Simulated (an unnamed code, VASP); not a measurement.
## Cross-check of TiAs between VASP and the unnamed code

Wanted: the spread between two codes on one cell, functional and k mesh.

Calculated with the unnamed code; plane waves, with VASP 6.6.1 beside it; relaxation of cell and atoms at r2SCAN.

## (1) The structure

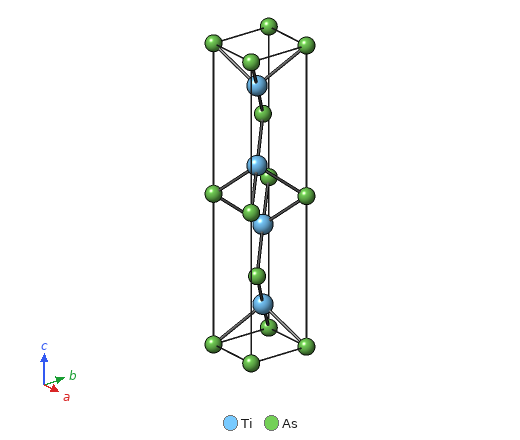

Start, viewed slightly off an axis; titanium blue, arsenic green. Bonds to atoms that aren't drawn are left out. Some periodic images of atoms are drawn too.

## (2) the unnamed code: relaxation of cell and atoms, r2SCAN

The unnamed code runs on its default PAW (the set named soft_2) files.

The relaxed volume is the usual yardstick between codes: its relative difference is about their pressure difference at one cell divided by the bulk modulus.

Contents of input.yaml:

```yaml
crystal:
  lattice:
    - [3.6444535024, 0.0, 0.0]
    - [-1.8222267512, 3.156189316, 0.0]
    - [0.0, 0.0, 12.04348028]
  atoms:
    - { symbol: Ti, position: [0.33333333, 0.66666667, 0.11749296] }
    - { symbol: Ti, position: [0.66666667, 0.33333333, 0.61749296] }
    - { symbol: Ti, position: [0.66666667, 0.33333333, 0.88250704] }
    - { symbol: Ti, position: [0.33333333, 0.66666667, 0.38250704] }
    - { symbol: As, position: [0.0, 0.0, 0.0] }
    - { symbol: As, position: [0.0, 0.0, 0.5] }
    - { symbol: As, position: [0.33333333, 0.66666667, 0.75] }
    - { symbol: As, position: [0.66666667, 0.33333333, 0.25] }
hamiltonian:
  xc: r2scan
  pseudopotentials: { kind: paw }
kpoints:
  mp_grid: { grid: [7, 7, 2] }
scf:
  occupations: { method: fermi_dirac, width: 0.05 }
relax:
  f_tol: 0.01
  max_steps: 60
  cell: { stress_tol: 0.05 }
output:
  forces: true
  stress: true
```

On the command line:

```bash
dft run input.yaml --threads 4 --pin off --max-ram 9216MiB --backend cpu --events-out ev --progress --plain --runs-dir out
```

Numbers of over 12 decimals in the logs are rounded to 6 here.

What it wrote:

```text
Engine: dft, aarch64-unknown-linux-gnu
Pseudopotentials: kind: paw
Pseudopotential: Ti, paw, valence charge 12, recommended cutoff 500 eV (meta_gga), Ti.paw
Pseudopotential: As, paw, valence charge 15, recommended cutoff 500 eV (meta_gga), As.paw
Functional definition: r2SCAN
  parameter k0 = 0.174
  parameter k1 = 0.065
  parameter a1 = 4.9479
  exchange = r2scan_x(k0 = k0, k1 = k1, a1 = a1)
  correlation = r2scan_c
Crystal: 8 atoms, lattice volume = 138.531 Å³
Basis set: ecut = 500 eV, 3547 PW (Γ), exchange–correlation on 108×108×360 points (64 copies of the dense FFT grid, shifted against one another)
Bands: 65, of which v1, the nominal top of the filled ones, is band 54 counted from 1 (53 counted from 0)
Symmetry: 24 space group operations
Space group: P63/mmc (ITA 194), of the structure as read, at distance tolerance 5.2e-5 Å
k-points: 16 of 98
Non-local potential: Ti, projectors of the file, l = 0: 3, l = 1: 2, l = 2: 3, l = 3: 1
Non-local potential: As, projectors of the file, l = 0: 2, l = 1: 2, l = 2: 3, l = 3: 1
PAW form: soft (Blöchl's): semilocal exchange-correlation on the pseudo side does not see the compensation charge
PAW frozen core: Ti, regenerated for the run's functional (the file was generated under x = pbe(κ = 0.804, μ = 0.219515), c = pbe(β = 0.066725))
PAW frozen core: As, regenerated for the run's functional (the file was generated under x = pbe(κ = 0.804, μ = 0.219515), c = pbe(β = 0.066725))
PAW one-centre angular grid: Ti, 590 points (default); XC on 160 Gauss nodes
PAW one-centre angular grid: As, 590 points (default); XC on 160 Gauss nodes
Initial density: superposition of atomic densities (neutral atoms: chi_scale 0, normalization atom), corrected by the library's trained network
Initial wavefunctions: pseudopotential atomic-orbital guess
Functional: x = r2scan, c = r2scan; τ floored in thin density (d = 2e-4 eV/Å³)
SCF iter   1: F=—  HF=-29484.264877 eV  |F-HF|=—  |Δ(HF+E_count)|=         —  Δρ=1.81e-2  dr2=6.42e-1  dr2_τ=5.68e-2  ethr=1.77e-3  ⟨swp⟩=5.9  Hψ=3686  notcnv=0
preconditioner: auto → Kerker (q_TF=auto, 2.617 Å⁻¹)  [metal: Δε(μ)=0.034 eV  Ē_g=6.644 eV  σ=0.050 eV  W_gap=0.16  n_scr=52 (ndim 8)  ℏωp=18.9 eV  f_vac=0.000  D(μ)=4.26/eV (n_scr^D=38)]
SCF iter   2: F=—  HF=-29484.353339 eV  |F-HF|=—  |Δ(HF+E_count)|=   8.85e-2  Δρ=3.71e-3  dr2=1.52e-2  dr2_τ=8.84e-3  ethr=5.95e-4  ⟨swp⟩=3.8  Hψ=2256  notcnv=0  defer=9
SCF iter   3: F=—  HF=-29484.358601 eV  |F-HF|=—  |Δ(HF+E_count)|=   5.26e-3  Δρ=2.44e-3  dr2=7.08e-3  dr2_τ=5.27e-4  ethr=1.40e-5  ⟨swp⟩=2.0  Hψ=1868  notcnv=0  defer=9
SCF iter   4: F=—  HF=-29484.362886 eV  |F-HF|=—  |Δ(HF+E_count)|=   4.29e-3  Δρ=5.69e-4  dr2=3.67e-4  dr2_τ=2.78e-5  ethr=6.55e-6  ⟨swp⟩=2.8  Hψ=1918  notcnv=0  defer=9
SCF iter   5: F=—  HF=-29484.363020 eV  |F-HF|=—  |Δ(HF+E_count)|=   1.34e-4  Δρ=2.26e-4  dr2=8.83e-5  dr2_τ=2.49e-6  ethr=3.39e-7  ⟨swp⟩=2.0  Hψ=1831  notcnv=0  defer=9
SCF iter   6: F=—  HF=-29484.363095 eV  |F-HF|=—  |Δ(HF+E_count)|=   7.51e-5  Δρ=8.82e-5  dr2=1.21e-5  dr2_τ=4.31e-7  ethr=8.17e-8  ⟨swp⟩=2.0  Hψ=1329  notcnv=0  defer=9
SCF iter   7: F=—  HF=-29484.363104 eV  |F-HF|=—  |Δ(HF+E_count)|=   9.52e-6  Δρ=3.06e-5  dr2=2.21e-6  dr2_τ=4.35e-8  ethr=1.12e-8  ⟨swp⟩=2.0  Hψ=1324  notcnv=0  defer=9
SCF iter   8: F=—  HF=-29484.363105 eV  |F-HF|=—  |Δ(HF+E_count)|=   6.54e-7  Δρ=8.54e-6  dr2=2.48e-7  dr2_τ=3.06e-9  ethr=2.04e-9  ⟨swp⟩=2.0  Hψ=1835  notcnv=0  defer=9
SCF iter   9: F=-29484.363105 eV  HF=-29484.363105 eV  |F-HF|=2.07e-8  |Δ(HF+E_count)|=   9.19e-8  Δρ=4.16e-6  dr2=5.21e-8  dr2_τ=1.09e-9  ethr=9.26e-11  ⟨swp⟩=4.1  Hψ=3582  notcnv=0
SCF 1 converged in 9 iterations: F = -29484.363105 eV  dr2 = 5.21e-8
  greatest PAW one-centre occupation: 1.001 electrons in one spin orbital (limit 2), on the Ti atom at site 3 (counted from 0), in its partial waves of l = 1
relax step   1: F+E_penalty+E_count = -29484.36310483 eV  Δ(F+E_penalty+E_count) = +0.000e0 eV  max|allowed force component| = 4.363e-2 eV/Å  Δτ_max = 0.0000 Å  P = -0.313 GPa  Ω = 138.531 Å³  (9 SCF iters, dr2 threshold 1.00e-7 eV, accepted)
[...]
relax step   2: F+E_penalty+E_count = -29484.36383977 eV  Δ(F+E_penalty+E_count) = -7.349e-4 eV  max|allowed force component| = 1.188e-2 eV/Å  Δτ_max = 0.0036 Å  P = +0.047 GPa  Ω = 138.116 Å³  energy of the carried Pulay correction = +1.584e-4 eV  (6 SCF iters, dr2 threshold 3.42e-7 eV, accepted)
[...]
relax step   3: F+E_penalty+E_count = -29484.36391638 eV  Δ(F+E_penalty+E_count) = -7.661e-5 eV  max|allowed force component| = 6.557e-4 eV/Å  Δτ_max = 0.0007 Å  P = +0.018 GPa  Ω = 138.159 Å³  energy of the carried Pulay correction = +1.417e-4 eV  (6 SCF iters, dr2 threshold 2.75e-8 eV, accepted)
[...]
relax step   4: F+E_penalty+E_count = -29484.36377843 eV  Δ(F+E_penalty+E_count) = +1.379e-4 eV  max|allowed force component| = 6.566e-4 eV/Å  Δτ_max = 0.0000 Å  P = +0.018 GPa  Ω = 138.159 Å³  stress off target by 3.50e-2 GPa  SCF on the basis re-selected at this cell (its energy is not comparable with the rows above)  (5 SCF iters)
basis re-selected at this cell: Δ(F+E_penalty+E_count) = +1.379e-4 eV, ΔP = -0.000 GPa vs the last step (what re-selecting the basis moved, of the pressure what is left beyond the Pulay correction that the steps carried, after the strain that the cell walked since its last selection, with what the two solves' SCF thresholds leave and, on support functions, any second-order correction that the steps lacked; it is no m [...]
SCF converged after 5 iterations
Free energy (F): -29484.363778 eV
Harris-Foulkes:  -29484.363778 eV  (|F-HF|=2.91e-11)
Internal energy: -29484.331812 eV  (E = F + TS)
E sigma→0 (E₀):  -29484.347795 eV
Entropy (-TS):   -0.031966 eV (-3.996 meV/atom)
Fermi energy:    13.861331 eV
--- Per-component energies (eV) ---
  E_band       = -1464.260815
  E_kinetic    = 1512.517728
  E_local      = -9274.853279  (includes V_loc(G=0)·N_el)
  E_nonlocal   = -2649.033140
  E_hartree    = 4807.013120
  E_xc         = -675.933995
  E_vxc        = -878.317689  (∫ρ·V_xc dr)
  E_paw        = -11619.391771  (= ΣΔE_a)
  E_vpaw       = 157.405587  (= ΣTr[D̂ρ^β])
  E_aug_tail   = 0.000367  (compensation charges beyond the density's cutoff)
  E_vtau       = 53.993331  (kinetic-family band-sum trace: ∫τ·v_τ [+ j·A + Jᵃ·Aᵃ] dr)
  E_ewald      = -11577.807383
  E_core_change = -6.843460  (= ΣΔE_core)
  E_smearing   = -0.031966  (= −TS)
  E_closure    = 0.000000  (closes the sum)
  Σ components = -29484.363778   (vs F -29484.363778, Δ=0.00e0)
--- Forces (eV/Å), atoms counted from 1 ---
  atom   1  Ti     0.00000000    -0.00000000    -0.00065661
  atom   2  Ti    -0.00000000     0.00000000    -0.00065661
  atom   3  Ti    -0.00000000     0.00000000     0.00065661
  atom   4  Ti     0.00000000    -0.00000000     0.00065661
  atom   5  As     0.00000000    -0.00000000     0.00000000
  atom   6  As     0.00000000     0.00000000     0.00000000
  atom   7  As    -0.00000000    -0.00000000     0.00000000
  atom   8  As     0.00000000     0.00000000     0.00000000
  max |Σ_I F_I| component: 1.39e-17 eV/Å
--- Stress (GPa, compression-positive) ---
        0.008857       0.000000      -0.000000
        0.000000       0.008857      -0.000000
       -0.000000      -0.000000       0.035020
  P = ⅓ Tr σ = 0.0176 GPa (0.176 kbar)
--- Relaxed structure (3 steps of the walk, 3 accepted, 1 SCFs on fresh bases) ---
  F+E_penalty+E_count = -29484.36377843 eV   max|allowed force component| = 6.566e-4 eV/Å   (the final SCF, on the basis selected at the relaxed cell)
  cell:  # Å, volume = 138.1594 Å³
    - [3.639778, 0.0, 0.0]
    - [-1.819889, 3.152141, 0.0]
    - [0.0, 0.0, 12.042039]
  atoms:
    - { symbol: Ti, position: [0.333333, 0.666667, 0.117250] }
    - { symbol: Ti, position: [0.666667, 0.333333, 0.617250] }
    - { symbol: Ti, position: [0.666667, 0.333333, 0.882750] }
    - { symbol: Ti, position: [0.333333, 0.666667, 0.382750] }
    - { symbol: As, position: [0, 0, 0] }
    - { symbol: As, position: [0, 0, 0.5] }
    - { symbol: As, position: [0.333333, 0.666667, 0.750000] }
    - { symbol: As, position: [0.666667, 0.333333, 0.25] }
```

Elapsed: 17 s, on 4 threads of Arm Neoverse V2, shared host; peak memory 0.8 GiB; 66 s of CPU time.

[end of part 1 of 2]

[Lines on the potential files, build, host, timing and source positions are cut from VASP's logs without a mark.]

[Logs are printed without paths, hosts, clocks, repeated set-up lines and the standing remarks that a program may print on its own settings, such as how far it seeks lower states.]

[Hosts, paths, dates, database ids (printed as entryN), source tags and the programs' standing remarks are cut or masked in the printed files.]
